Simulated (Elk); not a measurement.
# Single-point calculation of ThS

System: ThS (Fm-3m, 2 atoms in the cell).
Method: DFT, PBEsol, all-electron APW+lo, Dirac cores, scalar-relativistic bands; ground state, no spin polarisation (Elk 11.2.3 (patched build)).

The structure derives from an entry of the Crystallography Open Database.

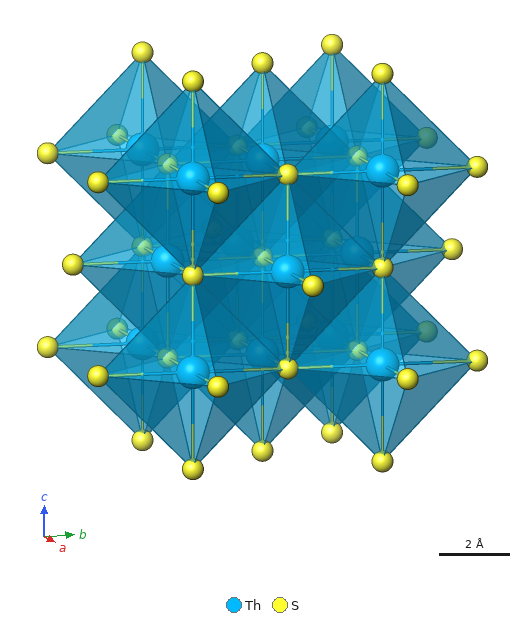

Fig. 1: The input geometry (polyhedral view of the cell 4 times as large as that of the calculation, set on its symmetry axes, seen slightly off an axis; polyhedra are completed across the faces of the cell).

## The input (elk.in)
```
tasks
  0

xctype
  22

rgkmax
  7.5

gmaxvr
  14.0

lmaxapw
  9

lmaxo
  7

lmaxi
  2

nrmtscf
  1.5

lradstp
  4

nempty
  5

epspot
  1e-06

epsengy
  0.0001

maxscl
  150

swidth
  0.001

sppath
  './'

avec
  0.00000000000 5.36871192006 5.36871192006
  5.36871192006 0.00000000000 5.36871192006
  5.36871192006 5.36871192006 0.00000000000

atoms
  2
  'Th.in'
  1
  0.000000000000 0.000000000000 0.000000000000   0.000 0.000 0.000
  'S.in'
  1
  0.500000000000 0.500000000000 0.500000000000   0.000 0.000 0.000

ngridk
  8 8 8
```

Hardware: 1 thread of Intel Xeon (Granite Rapids), 128 GiB of memory available, shared host.

Launched with:
```bash
OMP_NUM_THREADS=1 elk
```

## Standard output
```
┌─────────────────────────────────┐
│ Elk code version 11.2.3 started │
└─────────────────────────────────┘

Info(readinput): the functional depends on the density's gradient
 twice the muffin-tin radial points are taken where nrmtscf is not given

┌──────────────────┐
│ Current task : 0 │
└──────────────────┘

Warning(gndstate): core states of species 2 leak from the muffin-tin :   0.1476245750E-03

┌──────────────────┐
│ Elk code stopped │
└──────────────────┘
```

## INFO.OUT (set-up, first and last loops)
```
┌─────────────────────────┐
│ Elk code version 11.2.3 │
└─────────────────────────┘

All units are atomic (Hartree, Bohr, etc.)

┌─────────────────────────────────────────────────┐
│ Ground-state run starting from atomic densities │
└─────────────────────────────────────────────────┘

Lattice vectors :
   0.000000000       5.368711920       5.368711920
   5.368711920       0.000000000       5.368711920
   5.368711920       5.368711920       0.000000000

Reciprocal lattice vectors :
 -0.5851669265      0.5851669265      0.5851669265
  0.5851669265     -0.5851669265      0.5851669265
  0.5851669265      0.5851669265     -0.5851669265

Unit cell volume      :    309.4854941
Brillouin zone volume :   0.8014922127

Muffin-tin inner radius fraction :   0.1000000000E-01

Nuclei treated as point charges

Species : 1 (Th)
 parameters loaded from : Th.in
 name : thorium
 nuclear charge    :   -90.00000000
 electronic charge :    90.00000000
 atomic mass :    422979.5809
 muffin-tin radius :    2.850000000
 number of radial points in muffin-tin :   1197
 inner part over the whole radius :   0.9909833247E-02
 number on inner part of muffin-tin    :    869
 approximate nuclear radius :   0.1083425633E-03
 number of mesh points to nuclear radius :    474
 atomic positions (lattice), magnetic fields (Cartesian) :
  1 :   0.00000000  0.00000000  0.00000000    0.00000000  0.00000000  0.00000000

Species : 2 (S)
 parameters loaded from : S.in
 name : sulphur
 nuclear charge    :   -16.00000000
 electronic charge :    16.00000000
 atomic mass :    58450.91931
 muffin-tin radius :    2.090000000
 number of radial points in muffin-tin :    597
 inner part over the whole radius :   0.9834520941E-02
 number on inner part of muffin-tin    :    421
 approximate nuclear radius :   0.6195814986E-04
 number of mesh points to nuclear radius :    200
 atomic positions (lattice), magnetic fields (Cartesian) :
  1 :   0.50000000  0.50000000  0.50000000    0.00000000  0.00000000  0.00000000

Total number of atoms per unit cell :    2
Total muffin-tin volume :    135.2076719
 ratio of muffin-tin to unit cell volume :   0.4368788668

Spin treatment :
 spin-unpolarised

Number of Bravais lattice symmetries :   48
Number of crystal symmetries         :   48
Crystal has inversion symmetry
Real symmetric eigensolver will be used

k-point grid :      8     8     8
k-point offset :    0.000000000       0.000000000       0.000000000
k-point set is reduced with full crystal symmetry group
Total number of k-points :       29

Muffin-tin radius times maximum |G+k| :    7.500000000
 using average radius
Maximum |G+k| for APW functions       :    3.036437247
Maximum (1/2)|G+k|²                   :    4.609975577
Maximum |G| for potential and density :    14.00000000
Constant for pseudocharge density :   10
 order of it for each species :   17  17
 order of it for pair densities of each species (exact exchange by exxq0 0: 18) :   15   7
Radial integration step length :    4

G-vector grid sizes :     35    35    35
Number of G-vectors :    14331

Maximum angular momentum used for
 APW functions            :    9
 outer part of muffin-tin :    7
 inner part of muffin-tin :    2

Total nuclear charge    :   -106.0000000
Total core charge       :    78.00000000
Total valence charge    :    28.00000000
Total excess charge     :    0.000000000
Total electronic charge :    106.0000000

Effective Wigner radius, rₛ :   0.8866426287

Number of empty states         :     10
Total number of valence states :     25
Total number of core states    :     78

Third-order local-orbitals added for an l without core states : T
Total number of local-orbitals :     40

Exchange-correlation functional :     22     0     0
 PBEsol, Phys. Rev. Lett. 100, 136406 (2008)
 gradient requirement :    1
 generalised gradient approximation (GGA)

Smearing type :    3
 Fermi-Dirac
Smearing width :   0.1000000000E-02
Effective electronic temperature (K) :    315.7750248

Mixing type :    3
 Broyden mixing, J. Phys. A: Math. Gen. 17, L317 (1984)

Kohn-Sham potential initialised from atomic data

┌──────────────────────────────┐
│ Self-consistent loop started │
└──────────────────────────────┘

┌─────────────────┐
│ Loop number : 1 │
└─────────────────┘

Energies :
 Fermi                       :     0.26814864047954
 sum of occupied eigenvalues :     -16922.939794422
 electron kinetic            :      32570.293098217
 core electron kinetic       :      32243.973505621
 Coulomb                     :     -59021.651506413
 Coulomb potential           :     -48848.315612834
 nuclear-nuclear             :     -1930.1435250167
 electron-nuclear            :     -65361.575118459
 Hartree                     :      8270.0671370632
 Madelung                    :     -34597.493699996
 xc potential                :     -644.91727980533
 exchange                    :     -471.24292158372
 correlation                 :     -7.0339075004265
 electron entropic           :    -0.24869587787305E-03
 total energy                :     -26929.635485976

Charges :
 core                        :    78.00000000
 valence                     :    28.00000000
 interstitial                :    4.386235073
 muffin-tins (core leakage)
  species : 1 (Th)
   atom 1                    :    87.20199592     (  0.5475577055E-05)
  species : 2 (S)
   atom 1                    :    14.41176900     (  0.1499562601E-03)
 total in muffin-tins        :    101.6137649
 total calculated charge     :    105.9986118
 total charge                :    106.0000000
 error                       :   0.1388158126E-02

[... loops left out ...]

┌──────────────────┐
│ Loop number : 15 │
└──────────────────┘

Energies :
 Fermi                       :     0.45067174144241
 sum of occupied eigenvalues :     -16904.250233833
 electron kinetic            :      32572.250913118
 core electron kinetic       :      32244.709284363
 Coulomb                     :     -59022.627921111
 Coulomb potential           :     -48846.609989037
 nuclear-nuclear             :     -1930.1435250167
 electron-nuclear            :     -65365.256254423
 Hartree                     :      8272.7718583288
 Madelung                    :     -34599.322926592
 xc potential                :     -629.89115791381
 exchange                    :     -471.26015458755
 correlation                 :     -7.0356192832110
 electron entropic           :    -0.25149108810372E-03
 total energy                :     -26928.673033355

Charges :
 core                        :    78.00000000
 valence                     :    28.00000000
 interstitial                :    4.412952144
 muffin-tins (core leakage)
  species : 1 (Th)
   atom 1                    :    87.28603478     (  0.5429044734E-05)
  species : 2 (S)
   atom 1                    :    14.30101307     (  0.1476245750E-03)
 total in muffin-tins        :    101.5870479
 total calculated charge     :    105.9987637
 total charge                :    106.0000000
 error                       :   0.1236290625E-02

┌──────────────────────────────┐
│ Self-consistent loop stopped │
└──────────────────────────────┘

Warning : core states of species 2 leak from the muffin-tin :   0.1476245750E-03

Wrote STATE.OUT
```

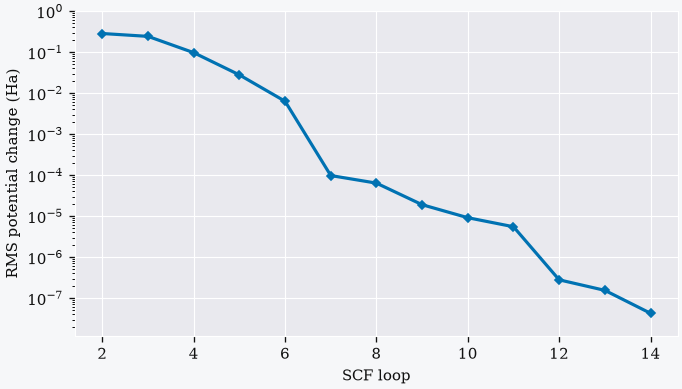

Fig. 2: Convergence of the self-consistent field: RMS potential change against the SCF loop. The residual falls at every step.

## Results in brief

| quantity | value |
| --- | --- |
| outcome | converged |
| space group (tolerance 0.01 Å) | Fm-3m (225) |
| total energy | −26928.673033 hartree |
| Fermi energy | 0.450672 hartree |
| wall time | 8.8 s |
| peak memory | 0.07 GiB |

## Remarks

Warnings of the run: core states of species 2 leak from the muffin-tin. Spin–orbit coupling is left out, which matters for Th.
